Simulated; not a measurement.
## BAs: B_T against temperature, fitted and tested on a withheld row

System: BAs, 1 B and 1 As in the cell, space group F-43m. Cell as run: a = 3.369, b = 3.369, c = 3.369 Å, angles 60.0, 60.0, 60.0°, 2 atoms. From the study “How BAs (F-43m) expands on warming”.

Method: DFT PBE+D3(BJ), scalar-relativistic, plane waves, PAW. Settings shared by all rows: cutoff 487.2 eV, 12×12×12 k-mesh, fixed occupations, menu sort level, 4×4×4 q-mesh. The program's warnings: phonon interpolation lacks quadrupole term and thermal expansion settings.

Quasi-harmonic; a, b, c are the run's own cell vectors.

Results; the value marked ? is withheld:

```tsv
temperature (K)	B_T (GPa)
0	137.00
50	136.99
100	136.89
150	136.69
200	136.39
250	136.01
298.15	135.59
300	?
350	135.09
400	134.58
450	134.05
500	133.51
550	132.96
600	132.40
650	131.84
700	131.27
750	130.70
800	130.12
```

**Question.** What B_T should the row at temperature = 300 K hold? Fit a suitable law to the other rows.

**Law.** Once most modes are excited, both the growth of the volume and the vibrations' own part of the curvature go almost in proportion to T, so B_T is close to a straight line. Only rows from 300 K up are used. In symbols, B_T = c0 + c1 τ, τ = T/100 K, with B_T in GPa.

**Fit.** Least squares on 10 rows: the means are 5.75 for τ and 132.652 for the value; the sums about the means are Sxx = 20.625 and Sxy = -22.84. So c1 = Sxy/Sxx = -1.1074 and c0 = 132.652 − c1 × 5.75 = 139.02.

```tsv
temperature (K)	τ	computed	fit	computed − fit
350	3.5	135.09	135.144	-0.054
400	4	134.58	134.590	-0.010
450	4.5	134.05	134.037	0.013
500	5	133.51	133.483	0.027
550	5.5	132.96	132.929	0.031
600	6	132.40	132.376	0.024
650	6.5	131.84	131.822	0.018
700	7	131.27	131.268	0.002
750	7.5	130.70	130.715	-0.015
800	8	130.12	130.161	-0.041
```

The modulus falls by 1.11 GPa for each 100 K, 0.82 % of its value at 300 K.

**Prediction.** At temperature = 300 K, τ = 3, so the law predicts 135.698 GPa. The computed value is 135.57 GPa, 0.128 below the prediction (0.1 % of it). The row lies beyond the fitted rows, so this is an extrapolation. The miss is 4.6 times the rms residual of the fit, 0.028.

So the prediction fails: the law follows the fitted rows but not this one.

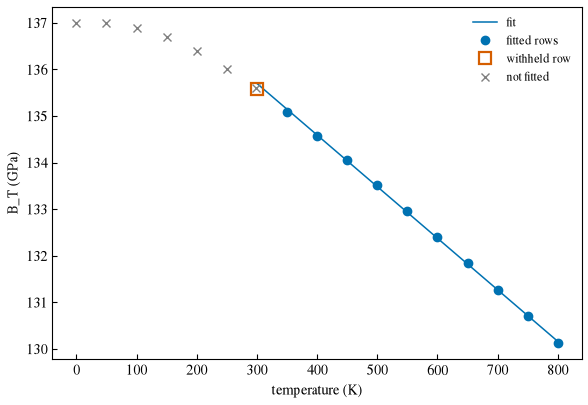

The rows, the fitted law and the withheld row.

Run time: 12 min on 4 threads of Arm Neoverse V2, shared host (DFPT phonons and thermal expansion, PBE+D3(BJ), BAs, 2 atoms, k-mesh 12×12×12, cutoff 487.2 eV, q-mesh 4×4×4).

[Logs are printed without paths, hosts, clocks, repeated set-up lines and the standing remarks that a program may print on its own settings, such as how far it seeks lower states.]

[Hosts, paths, dates, database ids (printed as entryN), source tags and the programs' standing remarks are cut or masked in the printed files.]

[A step with changed settings may run another functional than the one named; its input shows which.]

[Pressures of single members of a volume series are the stress at the run's cutoff; with an incomplete basis they can lie off −dE/dV of the same runs, and they are not shown converged.]
